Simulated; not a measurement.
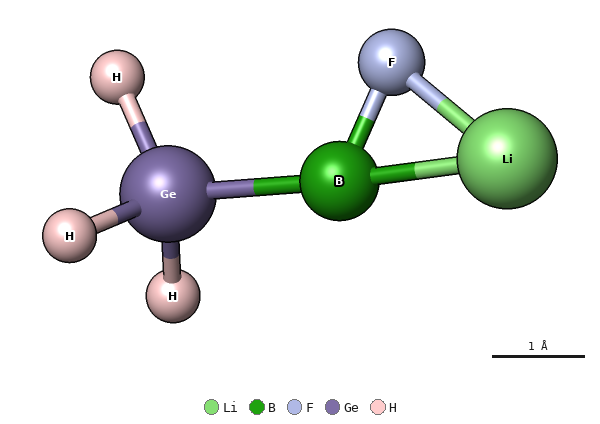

*The structure as given in the input (ball-and-stick view, seen at a tilt). Sticks mark near contacts.*

**Single-point calculation of GeLiBH₃F**

- system: GeLiBH₃F
- method: RKS PBE0-D4/def2-TZVPP

The geometry is a minimum found at another level. The geometry comes from this level: PBE0-D4/def2-TZVP.

Input
```yaml
crystal:
  periodic: [false, false, false]
  atoms:
    - {symbol: Li, position_ang: [0.450763, -2.718962, 1.489375]}
    - {symbol: B, position_ang: [0.009446, -0.979449, 0.492591]}
    - {symbol: F, position_ang: [1.345036, -1.105687, 0.941032]}
    - {symbol: Ge, position_ang: [-0.336032, 0.834082, -0.513859]}
    - {symbol: H, position_ang: [-0.851718, 0.543093, -1.941106]}
    - {symbol: H, position_ang: [-1.471264, 1.609106, 0.191934]}
    - {symbol: H, position_ang: [0.853770, 1.817817, -0.659967]}
basis:
  gaussian: {orbitals: def2-TZVPP}
hamiltonian: {xc: pbe0, dispersion: d4}
output: {orbitals: {seedname: orbitals}}
```

Machine: 2 threads of Arm Neoverse V2, 108 GiB of memory available, shared host.

Command:
```bash
dft run in.yaml --threads 2 --pin off --events-out ev --progress --plain --max-ram 4352MiB
```

Output
```
Functional definition: PBE0
  name "PBE0"
  cite "Adamo & Barone, J. Chem. Phys. 110, 6158 (1999) doi:10.1063/1.478522"
  cite "Perdew, Burke & Ernzerhof, Phys. Rev. Lett. 77, 3865 (1996) doi:10.1103/PhysRevLett.77.3865"
  parent pbe
  parameter a = 0.25
  parameter kappa = 0.804
  parameter beta = 0.06672455060314922
  exchange = (1 - a)*pbe_x(kappa = kappa, mu = beta*pi^2/3) + a*exact_x
  correlation = pbe_c(beta = beta)
1048 factors; their error is unknown
mean field evaluation 1: about -60151.9347 eV, gradient 3.4e1 eV
mean field evaluation 2: about -60150.3784 eV, gradient 4.9e1 eV
mean field evaluation 4: about -60154.1138 eV, gradient 1.9e0 eV
mean field evaluation 8: about -60154.4045 eV, gradient 6.1e-2 eV
mean field -60154.40455347 eV, -2210.6335932203 hartree, gradient 4.3e-5 eV, S^2 0.000000; 0 other end points of the search recorded, 0 dependent functions left out
reference -60154.40460269 eV, -2210.6335950288 hartree; 26, 26 occupied and 145, 145 virtual orbitals, 1048 factors
Total energy: -60154.49881724 eV, -2210.6370573499 hartree
```

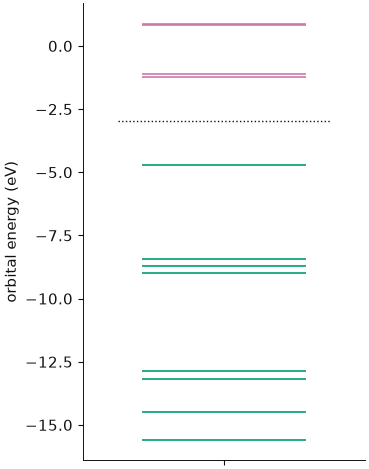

*Orbital energies near the frontier; the dotted line parts filled from empty levels, and levels within 0.02 eV of each other stand side by side.*

Highest filled −4.71 eV, lowest empty −1.21 eV, 3.50 eV apart.

Results in brief

- outcome: converged
- total energy: −60154.4988 eV
- mean-field energy: −60154.4046 eV
- dispersion energy: −0.0942 eV
- SCF solution under orbital rotations: stable
- HOMO: −4.71 eV
- LUMO: −1.21 eV
- wall time: 2.9 s (CPU time 5.4 s)
- peak memory: 0.35 GiB
